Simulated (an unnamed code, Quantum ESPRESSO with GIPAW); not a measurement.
# Shieldings and field gradients in AlPO4

The task is to compute the NMR parameters of AlPO4 site by site.

Method: DFT, PBEsol, plane-wave PAW (pslibrary 1.0.0 recipes), scalar-relativistic, GIPAW; a patched development version of the program, in Quantum ESPRESSO with GIPAW 8.0dev (patched build).

## Step 1: The starting structure

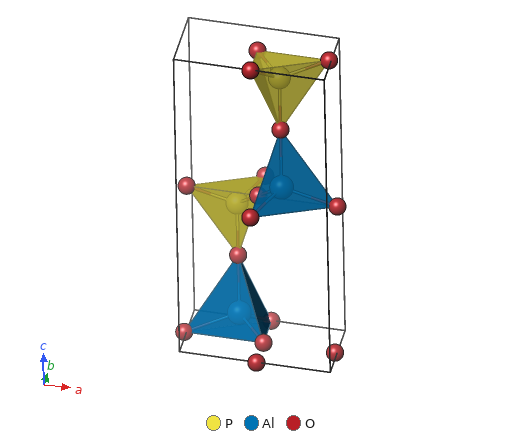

The starting structure, seen from a free direction (phosphorus yellow, aluminium blue, oxygen red). Bonds to atoms that aren't drawn are left out. Some periodic images of atoms are drawn too.

Structure file:

```cif
data_structure
_symmetry_space_group_name_H-M 'P 1'
_symmetry_Int_Tables_number 1
_cell_length_a 5.0976
_cell_length_b 5.0976
_cell_length_c 8.3441
_cell_angle_alpha 90.000
_cell_angle_beta 90.000
_cell_angle_gamma 120.000
_cell_volume 187.78
loop_
_atom_site_label
_atom_site_type_symbol
_atom_site_fract_x
_atom_site_fract_y
_atom_site_fract_z
_atom_site_occupancy
P1 P 0.66667 0.33333 0.93684 1
P2 P 0.33333 0.66667 0.43684 1
Al3 Al 0.66667 0.33333 0.56231 1
Al4 Al 0.33333 0.66667 0.06231 1
O5 O 0.49151 0.98303 0.49616 1
O6 O 0.98303 0.49151 0.99616 1
O7 O 0.49151 0.50849 0.49616 1
O8 O 0.50849 0.01697 0.99616 1
O9 O 0.01697 0.50849 0.49616 1
O10 O 0.50849 0.49151 0.99616 1
O11 O 0.66667 0.33333 0.75917 1
O12 O 0.33333 0.66667 0.25917 1
```

The cell is an entry of the Crystallography Open Database; it need not be the form that is stable at ambient conditions.

This structure had its atoms relaxed beforehand (DFT, PBEsol, plane-wave PAW (pslibrary 1.0.0 recipes), Quantum ESPRESSO with GIPAW), starting from the database entry, since shieldings follow bond lengths closely.

## Step 2: Ground state

First the ground state. The response equations take the occupied wavefunctions as exact, so conv_thr is set much tighter than for an energy. No empty states are asked for: the response is solved without them. The mesh has a spacing of 0.48 Å⁻¹ at most. The PAW files were made with ld1.x from the pslibrary 1.0.0 recipes, with GIPAW reconstruction switched on.

File scf.in:

```
&control
  calculation = 'scf'
  prefix = 'x'
  outdir = './tmp/'
  pseudo_dir = './'
/
&system
  ibrav = 0
  nat = 12
  ntyp = 3
  ecutwfc = 55
  ecutrho = 330
  nbnd = 32
/
&electrons
  conv_thr = 1.0d-10
  mixing_beta = 0.7
  electron_maxstep = 100
/
ATOMIC_SPECIES
  P 30.974 P.pbesol-n-kjpaw_psl.1.0.0-gipaw.UPF
  Al 26.982 Al.pbesol-n-kjpaw_psl.1.0.0-gipaw.UPF
  O 15.999 O.pbesol-n-kjpaw_psl.1.0.0-gipaw.UPF
CELL_PARAMETERS angstrom
  5.09760000 0.00000000 0.00000000
  -2.54880000 4.41465110 0.00000000
  0.00000000 0.00000000 8.34410000
ATOMIC_POSITIONS crystal
  P 0.66666667 0.33333333 0.93683607
  P 0.33333333 0.66666667 0.43683607
  Al 0.66666667 0.33333333 0.56231233
  Al 0.33333333 0.66666667 0.06231233
  O 0.49151414 0.98302828 0.49615970
  O 0.98302828 0.49151414 0.99615970
  O 0.49151414 0.50848586 0.49615970
  O 0.50848586 0.01697172 0.99615970
  O 0.01697172 0.50848586 0.49615970
  O 0.50848586 0.49151414 0.99615970
  O 0.66666667 0.33333333 0.75917249
  O 0.33333333 0.66666667 0.25917249
K_POINTS automatic
  3 3 2 0 0 0
```

Launch:

```console
$ mpirun -np 4 pw.x -nk 4 -in scf.in > scf.out
```

The log of the run:

```text
using ibrav=0 with symmetry is DISCOURAGED, use correct ibrav instead

     bravais-lattice index     =            0
     lattice parameter (alat)  =       9.6331  a.u.
     unit-cell volume          =    1267.1798 (a.u.)^3
     number of atoms/cell      =           12
     number of atomic types    =            3
     number of electrons       =        64.00
     number of Kohn-Sham states=           32
     kinetic-energy cutoff     =      55.0000  Ry
     charge density cutoff     =     330.0000  Ry
     scf convergence threshold =      1.0E-10
     mixing beta               =       0.7000
     number of iterations used =            8  plain     mixing
     Exchange-correlation= SLA-PW-PSX-PSC
                           (   1   4  10   8   0   0   0)
[...]
P                 5.00    30.97400     P ( 1.00)
     Al                3.00    26.98200     Al( 1.00)
     O                 6.00    15.99900     O ( 1.00)

     12 Sym. Ops. (no inversion) found ( 6 have fractional translation)
[...]
number of k points=     6
[...]
Dense  grid:   128389 G-vectors     FFT dimensions: (  60,  60,  96)

     Smooth grid:    69783 G-vectors     FFT dimensions: (  45,  45,  80)

     Check: negative core charge=   -0.000003

     Initial potential from superposition of free atoms

     starting charge      63.9953, renormalised to      64.0000
     Starting wfcs are   48 randomized atomic wfcs

     Self-consistent Calculation

     iteration #  1     ecut=    55.00 Ry     beta= 0.70
     Davidson diagonalization with overlap
     ethr =  1.00E-02,  avg # of iterations =  2.0

     total energy              =    -513.23314994 Ry
     estimated scf accuracy    <       4.12196066 Ry

     iteration #  2     ecut=    55.00 Ry     beta= 0.70
     Davidson diagonalization with overlap
     ethr =  6.44E-03,  avg # of iterations =  6.2

     total energy              =    -515.72225478 Ry
     estimated scf accuracy    <       1.35259035 Ry

     iteration #  3     ecut=    55.00 Ry     beta= 0.70
     Davidson diagonalization with overlap
     ethr =  2.11E-03,  avg # of iterations =  3.7

     total energy              =    -515.78748386 Ry
     estimated scf accuracy    <       0.43259837 Ry

[...]
total energy              =    -516.08415815 Ry
[...]
iteration # 27     ecut=    55.00 Ry     beta= 0.70
     Davidson diagonalization with overlap
     ethr =  1.97E-11,  avg # of iterations =  5.0

     total energy              =    -516.08415816 Ry
     estimated scf accuracy    <          1.0E-09 Ry

     iteration # 28     ecut=    55.00 Ry     beta= 0.70
     Davidson diagonalization with overlap
     ethr =  1.57E-12,  avg # of iterations =  7.5

     End of self-consistent calculation
     [one-electron energies left out]

!    total energy              =    -516.08415816 Ry
     total all-electron energy =     -3536.739375 Ry
     estimated scf accuracy    <          6.0E-11 Ry

     The total energy is the sum of the following terms:
     one-electron contribution =    -237.82788049 Ry
     hartree contribution      =     150.15283703 Ry
     xc contribution           =     -75.24309070 Ry
     ewald contribution        =    -130.64267830 Ry
     one-center paw contrib.   =    -222.52334570 Ry

     convergence has been achieved in  28 iterations
[...]
JOB DONE.
```

Run time: 79 s. Hardware: 4 MPI ranks of Arm Neoverse V2, shared host; peak memory 1.1 GiB; 5.3 min of CPU time.

It converged in 28 cycles to an estimated accuracy of 6e-11 Ry, on 6 irreducible k-points.

## Step 3: GIPAW: job nmr

A uniform field breaks periodicity, so gipaw.x applies it as a wave of small q and takes the limit. It solves for the first-order states, builds the induced current and gets the field at each nucleus by Biot–Savart; the PAW spheres add what the smooth waves miss near the nuclei. pawproj makes the reconstruction use the PAW data sets' own projectors.

File nmr.in:

```
&inputgipaw
  job = 'nmr'
  prefix = 'x'
  tmp_dir = './tmp/'
  restart_mode = 'from_scratch'
  verbosity = 'low'
  q_gipaw = 0.01
  spline_ps = .true.
  conv_threshold = 1.0d-11
  use_nmr_macroscopic_shape = .false.
  pawproj(1) = .true.
  pawproj(2) = .true.
  pawproj(3) = .true.
/
```

Launch:

```console
$ mpirun -np 4 gipaw.x -in nmr.in > nmr.out
```

The log of the run:

```text
[banner, memory and clock lines left out]
[a note of our patched build left out]

     Parallelizing q-star over 1 images

     IMPORTANT: XC functional enforced from input :
     Exchange-correlation= PBESOL
                           (   1   4  10   8   0   0   0)
     Any further DFT definition will be discarded
     Please, verify this is what you really want

     Check: negative core charge=   -0.000003
[...]
WARNING: some symmetry operations do not permute x, y and z, so the susceptibility and the shape term are
     wrong: all shieldings move alike (in wurtzite BN nosym gave 13 and 6 ppm more at 3 and 6 points an axis).
     Run pw.x with nosym, and raise the mesh until the susceptibility stays

     alpha_pv=     41.9391 eV

     spline_ps is .false., expect some extrapolation errors

     q-space interpolation up to    66.00 Rydberg

     GIPAW job: nmr
     NMR macroscopic correction: no
[...]
Computing the magnetic susceptibility     isolve=0    ethr=  0.1000E-10
     Starting from scratch
     k-point #    1 of     6      pool #  1    cpu time:       1.4
[...]
End of magnetic susceptibility calculation

     f-sum rule (1st term):
           -60.4573          0.0000          0.0000
             0.0000        -60.4573          0.0000
             0.0000         -0.0000        -60.4134

     f-sum rule (2nd term):
            -1.4835         -0.0000          0.0000
            -0.0000         -1.4835          0.0000
             0.0000          0.0000         -1.4826

     f-sum rule (should be   -61.8927):
           -61.9408         -0.0000          0.0000
             0.0000        -61.9408          0.0000
             0.0000         -0.0000        -61.8960

[... susceptibilities left out ...]
     Contributions to the NMR chemical shifts: -------------------------------

     Macroscopic shape contribution in ppm:                    0.00
             0.0000          0.0000          0.0000
             0.0000          0.0000          0.0000
             0.0000          0.0000          0.0000

     Core contribution in ppm:

     Atom  1  P   pos: (  0.500000  0.288675  1.533477)  core sigma:         907.87
     Atom  2  P   pos: ( -0.000000  0.577350  0.715043)  core sigma:         907.87
     Atom  3  Al  pos: (  0.500000  0.288675  0.920431)  core sigma:         765.91
     Atom  4  Al  pos: ( -0.000000  0.577350  0.101997)  core sigma:         765.91
     Atom  5  O   pos: (  0.000000  0.851327  0.812148)  core sigma:         270.50
     Atom  6  O   pos: (  0.737271  0.425664  1.630582)  core sigma:         270.50
     Atom  7  O   pos: (  0.237271  0.440362  0.812148)  core sigma:         270.50
     Atom  8  O   pos: (  0.500000  0.014698  1.630582)  core sigma:         270.50
     Atom  9  O   pos: ( -0.237271  0.440362  0.812148)  core sigma:         270.50
     Atom 10  O   pos: (  0.262729  0.425664  1.630582)  core sigma:         270.50
     Atom 11  O   pos: (  0.500000  0.288675  1.242665)  core sigma:         270.50
     Atom 12  O   pos: ( -0.000000  0.577350  0.424231)  core sigma:         270.50

     Bare contribution in ppm:

     Atom  1  P   pos: (  0.500000  0.288675  1.533477)  bare sigma:         -37.23
[...]
Atom  2  P   pos: ( -0.000000  0.577350  0.715043)  bare sigma:         -37.23
[...]
Atom  3  Al  pos: (  0.500000  0.288675  0.920431)  bare sigma:         -16.86
[...]
Atom  4  Al  pos: ( -0.000000  0.577350  0.101997)  bare sigma:         -16.86
[...]
Atom  5  O   pos: (  0.000000  0.851327  0.812148)  bare sigma:          59.88
[...]
Atom  6  O   pos: (  0.737271  0.425664  1.630582)  bare sigma:          59.88
[...]
Atom  7  O   pos: (  0.237271  0.440362  0.812148)  bare sigma:          59.88
[...]
Atom  8  O   pos: (  0.500000  0.014698  1.630582)  bare sigma:          59.88
[...]
Atom  9  O   pos: ( -0.237271  0.440362  0.812148)  bare sigma:          59.88
[...]
Atom 10  O   pos: (  0.262729  0.425664  1.630582)  bare sigma:          59.88
[...]
Atom 11  O   pos: (  0.500000  0.288675  1.242665)  bare sigma:          59.69
[...]
Atom 12  O   pos: ( -0.000000  0.577350  0.424231)  bare sigma:          59.69
[...]
Diamagnetic contribution in ppm:

     Atom  1  P   pos: (  0.500000  0.288675  1.533477)  dia sigma:          -1.80
[...]
Atom  2  P   pos: ( -0.000000  0.577350  0.715043)  dia sigma:          -1.80
[...]
Atom  3  Al  pos: (  0.500000  0.288675  0.920431)  dia sigma:           2.94
[...]
Atom  4  Al  pos: ( -0.000000  0.577350  0.101997)  dia sigma:           2.94
[...]
Atom  5  O   pos: (  0.000000  0.851327  0.812148)  dia sigma:          18.92
[...]
Atom  6  O   pos: (  0.737271  0.425664  1.630582)  dia sigma:          18.92
[...]
Atom  7  O   pos: (  0.237271  0.440362  0.812148)  dia sigma:          18.92
[...]
Paramagnetic contribution in ppm:

     Atom  1  P   pos: (  0.500000  0.288675  1.533477)  para sigma:        -547.76
[...]
Atom  2  P   pos: ( -0.000000  0.577350  0.715043)  para sigma:        -547.76
[...]
Atom  3  Al  pos: (  0.500000  0.288675  0.920431)  para sigma:        -242.89
[...]
Atom  4  Al  pos: ( -0.000000  0.577350  0.101997)  para sigma:        -242.89
[...]
Atom  5  O   pos: (  0.000000  0.851327  0.812148)  para sigma:          57.61
[...]
Atom  6  O   pos: (  0.737271  0.425664  1.630582)  para sigma:          57.61
[...]
Atom  7  O   pos: (  0.237271  0.440362  0.812148)  para sigma:          57.61
[...]
Atom  8  O   pos: (  0.500000  0.014698  1.630582)  para sigma:          57.61
[...]
Atom  9  O   pos: ( -0.237271  0.440362  0.812148)  para sigma:          57.61
[...]
Atom 10  O   pos: (  0.262729  0.425664  1.630582)  para sigma:          57.61
[...]
Atom 11  O   pos: (  0.500000  0.288675  1.242665)  para sigma:          57.47
[...]
Atom 12  O   pos: ( -0.000000  0.577350  0.424231)  para sigma:          57.47
[...]
Paramagnetic US occ-occ contribution in ppm:

     Atom  1  P   pos: (  0.500000  0.288675  1.533477)  para_oo sigma:          -5.54
[...]
Atom  2  P   pos: ( -0.000000  0.577350  0.715043)  para_oo sigma:          -5.54
[...]
Atom  3  Al  pos: (  0.500000  0.288675  0.920431)  para_oo sigma:          -3.01
[...]
Atom  4  Al  pos: ( -0.000000  0.577350  0.101997)  para_oo sigma:          -3.01
[...]
Atom  5  O   pos: (  0.000000  0.851327  0.812148)  para_oo sigma:          -3.42
[...]
Atom  6  O   pos: (  0.737271  0.425664  1.630582)  para_oo sigma:          -3.42
[...]
Atom  7  O   pos: (  0.237271  0.440362  0.812148)  para_oo sigma:          -3.42
[...]
Atom  8  O   pos: (  0.500000  0.014698  1.630582)  para_oo sigma:          -3.42
[...]
Atom  9  O   pos: ( -0.237271  0.440362  0.812148)  para_oo sigma:          -3.42
[...]
Atom 10  O   pos: (  0.262729  0.425664  1.630582)  para_oo sigma:          -3.42
[...]
Atom 11  O   pos: (  0.500000  0.288675  1.242665)  para_oo sigma:          -3.43
[...]
Atom 12  O   pos: ( -0.000000  0.577350  0.424231)  para_oo sigma:          -3.43
[...]
Paramagnetic US L_R Q_R contribution in ppm:

     Atom  1  P   pos: (  0.500000  0.288675  1.533477)  para_lq sigma:          25.39
[...]
Atom  2  P   pos: ( -0.000000  0.577350  0.715043)  para_lq sigma:          25.39
[...]
Atom  3  Al  pos: (  0.500000  0.288675  0.920431)  para_lq sigma:           0.14
[...]
Atom  4  Al  pos: ( -0.000000  0.577350  0.101997)  para_lq sigma:           0.14
[...]
Atom  5  O   pos: (  0.000000  0.851327  0.812148)  para_lq sigma:        -199.31
[...]
Atom  6  O   pos: (  0.737271  0.425664  1.630582)  para_lq sigma:        -199.31
[...]
Atom  7  O   pos: (  0.237271  0.440362  0.812148)  para_lq sigma:        -199.31
[...]
Atom  8  O   pos: (  0.500000  0.014698  1.630582)  para_lq sigma:        -199.31
[...]
Atom  9  O   pos: ( -0.237271  0.440362  0.812148)  para_lq sigma:        -199.31
[...]
Atom 10  O   pos: (  0.262729  0.425664  1.630582)  para_lq sigma:        -199.31
[...]
Atom 11  O   pos: (  0.500000  0.288675  1.242665)  para_lq sigma:        -199.38
[...]
Atom 12  O   pos: ( -0.000000  0.577350  0.424231)  para_lq sigma:        -199.38
[...]
Total NMR chemical shifts in ppm: ---------------------------------------
     (adopting the Simpson convention for anisotropy and asymmetry)-----------

     Atom  1  P   pos: (  0.500000  0.288675  1.533477)  Total sigma:         340.93
           340.8248          0.0000          0.0000
             0.0000        340.8248         -0.0000
             0.0000         -0.0000        341.1554

     P       1    anisotropy:      0.33    eta:    0.0000
[...]
Atom  2  P   pos: ( -0.000000  0.577350  0.715043)  Total sigma:         340.93
[... its tensor is left out ...]
     Atom  3  Al  pos: (  0.500000  0.288675  0.920431)  Total sigma:         506.23
           506.0108          0.0000         -0.0000
             0.0000        506.0108          0.0000
            -0.0000          0.0000        506.6819

     Al      3    anisotropy:      0.67    eta:    0.0000
[...]
Atom  4  Al  pos: ( -0.000000  0.577350  0.101997)  Total sigma:         506.23
[... its tensor is left out ...]
     Atom  5  O   pos: (  0.000000  0.851327  0.812148)  Total sigma:         204.18
           171.4631          0.0000         -0.0000
             0.0000        259.9033         31.5943
             0.0000         30.3955        181.1796

     O       5    anisotropy:     99.69    eta:    0.0154
[...]
Atom  6  O   pos: (  0.737271  0.425664  1.630582)  Total sigma:         204.18
[... its tensor is left out ...]
     Atom  7  O   pos: (  0.237271  0.440362  0.812148)  Total sigma:         204.18
[... its tensor is left out ...]
     Atom  8  O   pos: (  0.500000  0.014698  1.630582)  Total sigma:         204.18
[... its tensor is left out ...]
     Atom  9  O   pos: ( -0.237271  0.440362  0.812148)  Total sigma:         204.18
[... its tensor is left out ...]
     Atom 10  O   pos: (  0.262729  0.425664  1.630582)  Total sigma:         204.18
[... its tensor is left out ...]
     Atom 11  O   pos: (  0.500000  0.288675  1.242665)  Total sigma:         203.78
           172.0409          0.0000         -0.0000
             0.0000        172.0409          0.0000
            -0.0000          0.0000        267.2520

     O      11    anisotropy:     95.21    eta:    0.0000
[...]
Atom 12  O   pos: ( -0.000000  0.577350  0.424231)  Total sigma:         203.78
[... its tensor is left out ...]
```

Elapsed: 5 min, on 4 MPI ranks; peak memory 0.59 GiB.

[end of part 1 of 2]

[Banner, clock, file and message-heading lines were taken out of the pw.x and gipaw.x logs.]

[Logs are printed without paths, hosts, clocks, repeated set-up lines and the standing remarks that a program may print on its own settings, such as how far it seeks lower states.]

[Hosts, paths, dates, database ids (printed as entryN), source tags and the programs' standing remarks are cut or masked in the printed files.]

[Where no reference line passes its bar on scatter, no shift is given, so a measured shift of this compound may stand uncompared.]
